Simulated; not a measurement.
# ZnO (P6_3mc): the host for defect calculations

Aim: the runs on the perfect crystal ZnO (P6_3mc) that a defect calculation needs first.

Main program and level: unnamed code; plane-wave PAW DFT, PBEsol; relaxation of the host's cell and atoms; PAW set soft_1, in the first sound run; inputs show where later runs differ.

## (1) Set-up

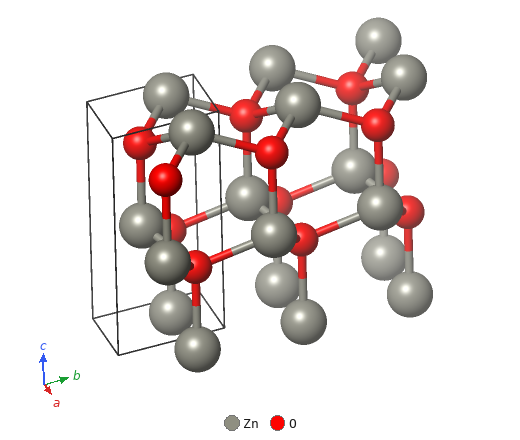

Start, viewed slightly off an axis; zinc grey, oxygen red. 2×3×1 cells are drawn. Some periodic images of atoms are drawn too.

## (2) Host cell relaxation

Cell and atoms are relaxed together, until forces and stress fall under their thresholds.

Contents of cell/input.yaml:

```yaml
crystal:
  lattice:
    - [3.237351, 0.0, 0.0]
    - [-1.6186755, 2.8036282, 0.0]
    - [0.0, 0.0, 5.2220613]
  atoms:
    - { symbol: Zn, position: [0.66666667, 0.33333333, 0.5005917] }
    - { symbol: Zn, position: [0.33333333, 0.66666667, 0.0005917] }
    - { symbol: O, position: [0.66666667, 0.33333333, 0.8797183] }
    - { symbol: O, position: [0.33333333, 0.66666667, 0.3797183] }
basis:
  ecutwfc: 420
  xc_grid: 2
hamiltonian:
  xc: pbesol
  pseudopotentials: { kind: paw, paw: { folder: soft_1 }, xc_functional: pbe }
kpoints:
  mp_grid: { grid: [10, 10, 6] }
scf:
  occupations: { method: fixed }
  max_iter: 100
relax:
  f_tol: 0.005
  max_steps: 60
  cell: {}
output:
  forces: true
  stress: true
checkpoint:
  write: "../cell.run"
  compress: false
  write_wavefunctions: false
  write_every: 100000
```

Launch:

```bash
$ dft run input.yaml --threads 32 --pin off --max-ram 84787MiB --backend cuda --events-out ev --progress --plain --runs-dir out --max-vram 78GiB
```

Numbers of over 12 decimals in the logs are rounded to 6 here.

Output:

```text
[... repeated set-up lines and file paths are left out, and long positions are rounded to six places ...]
Engine: dft, aarch64-unknown-linux-gnu
Pseudopotentials: kind: paw
Pseudopotential: Zn, paw, valence charge 12, recommended cutoff 420 eV (normal), soft_1/Zn.paw
Pseudopotential: O, paw, valence charge 6, recommended cutoff 420 eV (normal), soft_1/O.paw
Functional definition: PBEsol
  exchange = pbesol_x
  correlation = pbesol_c
[...]
Crystal: 4 atoms, lattice volume = 47.397 Å³
Basis set: ecut = 420 eV, 941 PW (Γ), exchange–correlation on 48×48×72 points (8 copies of the dense FFT grid, shifted against one another)
Bands: 22, of which v1, the nominal top of the filled ones, is band 18 counted from 1 (17 counted from 0)
Symmetry: 12 space group operations
Space group: P63mc (ITA 186), of the structure as read, at distance tolerance 3.6e-5 Å
k-points: 56 of 600 (time reversal used)
Non-local potential: Zn, projectors of the file, l = 0: 2, l = 1: 2, l = 2: 3, l = 3: 1
Non-local potential: O, projectors of the file, l = 0: 2, l = 1: 2, l = 2: 1
PAW form: soft (Blöchl's): semilocal exchange-correlation on the pseudo side does not see the compensation charge
PAW frozen core: Zn, regenerated for the run's functional, and the local potential with it (the file was generated under x = pbe(κ = 0.804, μ = 0.219515), c = pbe(β = 0.066725))
PAW frozen core: O, regenerated for the run's functional, and the local potential with it (the file was generated under x = pbe(κ = 0.804, μ = 0.219515), c = pbe(β = 0.066725))
PAW one-centre angular grid: Zn, 590 points (default); XC on 64 Gauss nodes
PAW one-centre angular grid: O, 110 points (default); XC on 64 Gauss nodes
Initial density: superposition of atomic densities (chi_scale 0.1, normalization cell, long waves kept (reshape's long-wave potential 0.00 eV rms))
Initial wavefunctions: pseudopotential atomic-orbital guess
[...]
Functional: x = pbesol(κ = 0.804, μ = 0.123457), c = pbesol(β = 0.046)
SCF iter   1: F=—  HF=-7685.187301 eV  |Δ(HF+E_count)|=         —  Δρ=1.10e-1  dr2=3.04e0  Hψ=5775
preconditioner: auto → Resta (q_TF=auto, 2.606 Å⁻¹)  ε∞=6.5  [insulator: Δε(μ)=1.062 eV  Ē_g=13.810 eV  n_scr=22 (ndim 8)  ℏωp=32.4 eV  f_vac=0.000  ε∞_Penn≈6.5]
SCF iter   2: F=—  HF=-7684.362238 eV  |Δ(HF+E_count)|=   8.25e-1  Δρ=2.22e-2  dr2=2.12e-1  Hψ=2792
[...]
SCF iter   9: F=-7684.261568 eV  HF=-7684.261568 eV  |Δ(HF+E_count)|=   1.45e-6  Δρ=1.15e-5  dr2=4.40e-8  Hψ=5575
SCF 1 converged in 9 iterations: F = -7684.261568 eV  dr2 = 4.40e-8
  greatest PAW one-centre occupation: 0.987 electrons in one spin orbital (limit 2), on the Zn atom at site 0 (counted from 0), in its partial waves of l = 2
relax step   1: F+E_penalty+E_count = -7684.26156833 eV  Δ(F+E_penalty+E_count) = +0.000e0 eV  max|allowed force component| = 5.034e-4 eV/Å  Δτ_max = 0.0000 Å  P = -0.749 GPa  Ω = 47.397 Å³  (9 SCF iters, dr2 threshold 1.00e-7 eV, accepted)
[... the SCF cycles and remarks between the steps are left out from here to the last step ...]
relax step   2: F+E_penalty+E_count = -7684.26237838 eV  Δ(F+E_penalty+E_count) = -8.100e-4 eV  max|allowed force component| = 2.642e-4 eV/Å  Δτ_max = 0.0001 Å  P = -0.363 GPa  Ω = 47.272 Å³  energy of the carried Pulay correction = +3.734e-4 eV  (4 SCF iters, dr2 threshold 4.00e-7 eV, accepted)
relax step   3: F+E_penalty+E_count = -7684.26286136 eV  Δ(F+E_penalty+E_count) = -4.830e-4 eV  max|allowed force component| = 1.287e-3 eV/Å  Δτ_max = 0.0002 Å  P = +0.005 GPa  Ω = 47.155 Å³  energy of the carried Pulay correction = +7.239e-4 eV  (4 SCF iters, dr2 threshold 3.65e-7 eV, accepted)
[...]
iter 1 solved again at ethr=2.52e-7 eV; its pass at ethr=3.10e-3 eV (dr2=9.09e-5 eV) is discarded
SCF iter   1: F=—  HF=-7684.261858 eV  |Δ(HF+E_count)|=         —  Δρ=7.26e-5  dr2=7.99e-7  Hψ=9282
[...]
SCF iter   2: F=—  HF=-7684.262004 eV  |Δ(HF+E_count)|=   1.46e-4  Δρ=4.08e-5  dr2=3.02e-7  Hψ=2111
SCF iter   3: F=—  HF=-7684.262004 eV  |Δ(HF+E_count)|=   3.93e-8  Δρ=8.96e-6  dr2=2.32e-8  Hψ=2178
SCF iter   4: F=—  HF=-7684.262004 eV  |Δ(HF+E_count)|=  7.86e-10  Δρ=2.43e-6  dr2=2.05e-9  Hψ=2186
SCF iter   5: F=—  HF=-7684.262004 eV  |Δ(HF+E_count)|=   4.09e-9  Δρ=9.74e-7  dr2=6.60e-10  Hψ=2075
SCF iter   6: F=-7684.262004 eV  HF=-7684.262004 eV  |Δ(HF+E_count)|=  3.57e-10  Δρ=4.04e-7  dr2=3.95e-11  Hψ=7059
SCF 4 converged in 6 iterations: F = -7684.262004 eV  dr2 = 3.95e-11
relax step   4: F+E_penalty+E_count = -7684.26200382 eV  Δ(F+E_penalty+E_count) = +8.575e-4 eV  max|allowed force component| = 1.254e-3 eV/Å  Δτ_max = 0.0000 Å  P = -0.013 GPa  Ω = 47.155 Å³  stress off target by 1.46e-2 GPa  SCF on the basis re-selected at this cell (its energy is not comparable with the rows above)  (6 SCF iters)
basis re-selected at this cell: Δ(F+E_penalty+E_count) = +8.575e-4 eV, ΔP = -0.018 GPa vs the last step (what re-selecting the basis moved, of the pressure what is left beyond the Pulay correction that the steps carried, after the strain that the cell walked [...]
SCF converged after 6 iterations
Free energy (F): -7684.262004 eV
Harris-Foulkes:  -7684.262004 eV  (|F-HF|=3.55e-11)
Internal energy: -7684.262004 eV  (E = F + TS)
E sigma→0 (E₀):  -7684.262004 eV
Fermi energy:    7.166978 eV
--- Per-component energies (eV) ---
  E_band       = 61.785192
  E_kinetic    = 629.655828
  E_local      = -4424.407293  (includes V_loc(G=0)·N_el)
  E_nonlocal   = 1757.797033
  E_hartree    = 1656.942077
  E_xc         = -295.311987
  E_vxc        = -282.146098  (∫ρ·V_xc dr)
  E_paw        = -4038.553199  (= ΣΔE_a)
  E_vpaw       = -932.999747  (= ΣTr[D̂ρ^β])
  E_aug_tail   = 0.001176  (compensation charges beyond the density's cutoff)
  E_ewald      = -2972.050927
  E_core_change = 1.665288  (= ΣΔE_core)
  E_smearing   = -0.000000  (= −TS)
  E_closure    = -0.000000  (closes the sum)
  Σ components = -7684.262004   (vs F -7684.262004, Δ=0.00e0)
--- Forces (eV/Å), atoms counted from 1 ---
  atom   1  Zn     0.00000000     0.00000000     0.00125354
  atom   2  Zn     0.00000000    -0.00000000     0.00125354
  atom   3  O      0.00000000    -0.00000000    -0.00125356
  atom   4  O      0.00000000     0.00000000    -0.00125356
  max |Σ_I F_I| component: 3.01e-8 eV/Å
--- Stress (GPa, compression-positive) ---
       -0.014620       0.000000      -0.000000
        0.000000      -0.014620       0.000000
       -0.000000       0.000000      -0.010000
  P = ⅓ Tr σ = -0.0131 GPa (-0.131 kbar)
--- Band table (eV; the first three rows and the last of 56) ---
  k-point 0: bands = ["-10.9529", "-10.1792", "1.3852", "1.3899", "1.3899", "1.4343", "1.5851", "1.5851", "2.6060", "2.6060", "2.8221", [... rest cut ...]
  k-point 1: bands = ["-10.9040", "-10.2341", "1.2838", "1.3798", "1.3969", "1.3969", "1.5652", "1.5652", "2.6258", "2.6258", "2.8138", [... rest cut ...]
--- Relaxed structure (3 steps of the walk, 3 accepted, 1 SCFs on fresh bases) ---
  F+E_penalty+E_count = -7684.26200382 eV   max|allowed force component| = 1.254e-3 eV/Å   (the final SCF, on the basis selected at the relaxed cell)
  cell:  # Å, volume = 47.1549 Å³
    - [3.231218, 0.0, 0]
    - [-1.615609, 2.798317, 0]
    - [0, 0, 5.215114]
  atoms:
    - { symbol: Zn, position: [0.666667, 0.333333, 0.500641] }
    - { symbol: Zn, position: [0.333333, 0.666667, 0.000641] }
    - { symbol: O, position: [0.666667, 0.333333, 0.879669] }
    - { symbol: O, position: [0.333333, 0.666667, 0.379669] }
```

Wall time 1.7 s (1 × NVIDIA GB200 with 32 threads of Arm Neoverse V2, shared host); peak memory 1 GiB.

The steps of the relaxation:

| step | energy less that of the first step (eV) | largest force component (eV/Å) | pressure (GPa) | volume (Å³) |
| --- | --- | --- | --- | --- |
| 1 | 0.0000 | 0.0005 | -0.75 | 47.40 |
| 2 | -0.0008 | 0.0003 | -0.36 | 47.27 |
| 3 | -0.0013 | 0.0013 | 0.01 | 47.15 |
| 4* | -0.0004 | 0.0013 | -0.01 | 47.15 |

Relaxation steps marked * repeat the geometry before them on a plane-wave basis chosen anew for their cell, so energy and pressure can jump there.

Forces are held to the 12 operations that the run works with; a distortion that breaks them can't arise in this run.

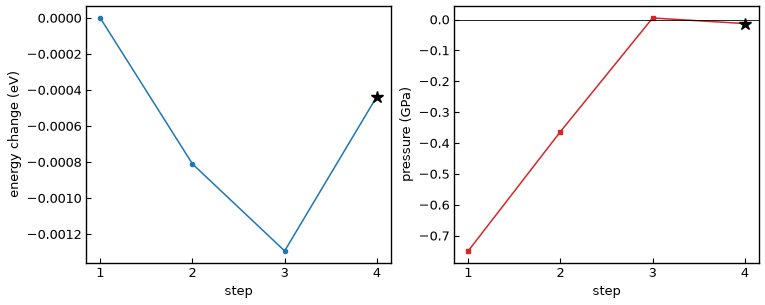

Energy and pressure along the relaxation. Stars mark steps on a basis chosen anew.

| conventional cell, symmetrised | before | after | change |
| --- | --- | --- | --- |
| a (Å) | 3.237 | 3.231 | -0.2 % |
| b (Å) | 3.237 | 3.231 | -0.2 % |
| c (Å) | 5.222 | 5.215 | -0.1 % |
| volume (Å³/atom) | 11.85 | 11.79 | -0.5 % |

This step gave:

```
pressure : -0.01308 GPa
```

## (3) Dielectric tensors of the host

The response to a uniform electric field gives the electronic dielectric tensor.

This step: plane-wave PAW DFPT, PBEsol; dielectric tensors, Born charges and zone-centre modes of the host; PAW set soft_1.

Contents of eps/input.yaml:

```yaml
crystal:
  lattice:
    - [3.2312179553, 0.0, 0.0]
    - [-1.6156089777, 2.7983168345, 0.0]
    - [0.0, 0.0, 5.2151142287]
  atoms:
    - { symbol: Zn, position: [0.6666666667, 0.3333333333, 0.5006413159] }
    - { symbol: Zn, position: [0.3333333333, 0.6666666667, 0.0006413159] }
    - { symbol: O, position: [0.6666666667, 0.3333333333, 0.8796686841] }
    - { symbol: O, position: [0.3333333333, 0.6666666667, 0.3796686841] }
basis:
  ecutwfc: 420
hamiltonian:
  xc: pbesol
  pseudopotentials: { kind: paw, paw: { folder: soft_1 }, xc_functional: pbe }
kpoints:
  mp_grid: { grid: [9, 9, 5] }
scf:
  occupations: { method: fixed }
  max_iter: 100
phonons:
  method: dfpt
  dielectric: true
  rigid_motions: translations
```

Output:

```text
[...]
Crystal: 4 atoms, lattice volume = 47.155 Å³
Basis set: ecut = 420 eV, 941 PW (Γ), exchange–correlation on 48×48×72 points (8 copies of the dense FFT grid, shifted against one another)
Bands: 22, of which v1, the nominal top of the filled ones, is band 18 counted from 1 (17 counted from 0)
Symmetry: 12 space group operations
k-points: 115 of 405 (irreducible under 2 space group operations, time reversal used)
[...]
SCF iter   1: F=—  HF=-7685.184058 eV  |Δ(HF+E_count)|=         —  Δρ=1.10e-1  dr2=3.03e0  Hψ=11941
[...]
SCF iter   2: F=—  HF=-7684.362645 eV  |Δ(HF+E_count)|=   8.21e-1  Δρ=2.22e-2  dr2=2.12e-1  Hψ=5758
[...]
SCF iter  11: F=-7684.262011 eV  HF=-7684.262011 eV  |Δ(HF+E_count)|=  2.73e-10  Δρ=2.58e-7  dr2=2.52e-11  Hψ=15945
SCF 1 converged in 11 iterations: F = -7684.262011 eV  dr2 = 2.52e-11
[...]
the response reads at least the filled bands of the reference SCF and the lowest empty band at each k-point, and that SCF's band table does not vouch for those bands. The notice of the band table in this run's record says why
[...]
NSCF: frozen V_eff on 1 k-points
[...]
NSCF: frozen V_eff on 36 k-points, pencils in batches of 32, up to order 88
[...]
DFPT response loops at q = (0, 0, 0) (fractional): preconditioner auto → Resta (q_TF=auto, 2.608 Å⁻¹)  ε∞=9.3 (no band partly filled); β = 1.00, the filter's whole step (`scf.mixing.beta` (0.50) is not read by the response loops at its default; [...]
[...]
DFPT response loops at Γ: preconditioner auto → Resta (q_TF=auto, 2.608 Å⁻¹)  ε∞=9.3 (no band partly filled); β = 1.00, the filter's whole step (`scf.mixing.beta` (0.50) is not read by the response loops at its default; [...]
── the response to a field inside a basis, on 14×14×8 k-points: an SCF that follows is theirs, and a resumed run solves both again ──
[...]
Bands: 19, of which v1, the nominal top of the filled ones, is band 18 counted from 1 (17 counted from 0)
k-points: 224
[...]
Eigensolver: Dense (224 Hₖ)
SCF iter   1: F=—  HF=-7684.261116 eV  |Δ(HF+E_count)|=         —  Δρ=4.03e-4  dr2=1.51e-5
[...]
SCF iter   4: F=-7684.261115 eV  HF=-7684.261115 eV  |Δ(HF+E_count)|=   1.27e-6  Δρ=1.95e-5  dr2=8.32e-8
SCF 1 converged in 4 iterations: F = -7684.261115 eV  dr2 = 8.32e-8
[...]
WARN: field response: ε∞ stands inside a basis, on 14×14×8 points; [...]
SCF converged after 11 iterations
Free energy (F): -7684.262011 eV
[...]
Internal energy: -7684.262011 eV  (E = F + TS)
E sigma→0 (E₀):  -7684.262011 eV
Fermi energy:    7.167200 eV
[...]
--- Band table (eV; the first three rows and the last of 115) ---
[...]
--- Phonons (Γ-DFPT): 4 representative perturbations + reference (Σ response iterations 24) ---
  k mesh reduced under 2 symmetry operations, with k and −k counted as one. Each operation leaves every solved perturbation unchanged. A smaller set is not considered because the run solves the response to a homogeneous field
  ASR residual: 2.043e-4 → 0.000e0 eV/Å²; symmetrization residual: 2.177e-9 eV/Å²
  ASR residual per site (eV/Å²): 8.74e-5 8.74e-5 2.04e-4 2.04e-4
  Γ frequencies (cm⁻¹): 0.00 0.00 0.00 88.48 88.48 251.30 368.54 388.52 388.52 420.23 420.23 530.01
  ε∞ (high-frequency dielectric tensor):
        5.298570     0.000000     0.000000
        0.000000     5.298570     0.000000
        0.000000     0.000000     5.341979
  ε⁰ (static dielectric tensor: ions relaxed, cell fixed):
       10.073363     0.000000     0.000000
        0.000000    10.073363    -0.000000
        0.000000    -0.000000    10.928980
  ε⁰ − ε∞ (ionic part):
        4.774793     0.000000     0.000000
        0.000000     4.774793    -0.000000
        0.000000    -0.000000     5.587001
  softest optical mode at Γ: 88.48 cm⁻¹; the repairs (sum rule, projections) moved no ω² at Γ by more than (1.86 cm⁻¹)²
  Born effective charges Z* (e; rows j = field, columns β = displacement):
    site 0:
         2.10687    0.00000    0.00000
         0.00000    2.10687    0.00000
         0.00000    0.00000    2.16185
    site 1:
         2.10687    0.00000   -0.00000
         0.00000    2.10687    0.00000
         0.00000    0.00000    2.16185
    site 2:
        -2.10687   -0.00000   -0.00000
        -0.00000   -2.10687   -0.00000
        -0.00000   -0.00000   -2.16185
    site 3:
        -2.10687   -0.00000   -0.00000
        -0.00000   -2.10687   -0.00000
        -0.00000   -0.00000   -2.16185
  Z* charge neutrality: 1.250e-3 e pre-enforcement
  solved inside a basis spanned on kpoints, on 14×14×8 k-points transformed towards the longest dipole: ε∞ is read to err by 1.7e-2, Z* by 1.3e-2 e (field_mesh: kpoints solves on kpoints); Z* is corrected for what the basis lacks
  optical modes at Γ without the LO–TO term, one row a degenerate level:
      ω (cm⁻¹)  modes    IR ((D/Å)²/amu)
         88.48      2             0.0000
        251.30      1             0.0000
        368.54      1            16.7771
        388.52      2            31.8692
        420.23      2             0.0000
        530.01      1             0.0000
  optical modes at Γ + LO–TO along q̂ = [1.0000, 0.0000, 0.0000]:
      ω (cm⁻¹)  modes    IR ((D/Å)²/amu)
         88.48      2             0.0000
        251.30      1             0.0000
        368.54      1            16.7771
        388.52      1            15.9346
        420.23      2             0.0000
        530.01      1             0.0000
        535.70      1            15.9346
  optical modes at Γ + LO–TO along q̂ = [0.0000, 1.0000, 0.0000]:
      ω (cm⁻¹)  modes    IR ((D/Å)²/amu)
         88.48      2             0.0000
        251.30      1             0.0000
        368.54      1            16.7771
        388.52      1            15.9346
        420.23      2             0.0000
        530.01      1             0.0000
        535.70      1            15.9346
  optical modes at Γ + LO–TO along q̂ = [0.0000, 0.0000, 1.0000]:
      ω (cm⁻¹)  modes    IR ((D/Å)²/amu)
         88.48      2             0.0000
        251.30      1             0.0000
        388.52      2            31.8692
        420.23      2             0.0000
        527.14      1            16.7771
        530.01      1             0.0000
```

Elapsed: 9.2 s, on 1 × NVIDIA GB200 with 32 threads; peak memory 2.2 GiB; 86 s of CPU time.

The column dr2 measures how far the density is from self-consistency, as an energy; F and HF (Harris–Foulkes) agree once it is small.

Electronic dielectric tensor:

```
5.30 0.00 0.00
0.00 5.30 0.00
0.00 0.00 5.34
```

Static dielectric tensor:

```
10.07  0.00  0.00
 0.00 10.07  0.00
 0.00  0.00 10.93
```

The principal values of the electronic dielectric tensor are 5.30, 5.30 and 5.34. The principal values of the static dielectric tensor are 10.07, 10.07 and 10.93.

(Part 1 of 3 ends here.)

[Logs are printed without paths, hosts, clocks, repeated set-up lines and the standing remarks that a program may print on its own settings, such as how far it seeks lower states.]

[Hosts, paths, dates, database ids (printed as entryN), source tags and the programs' standing remarks are cut or masked in the printed files.]

[Runs of the host that timed out are not shown.]

[For some hosts the program warned that the k-mesh of the response run may be too coarse for force constants and the static dielectric constant; such warnings are not always shown.]
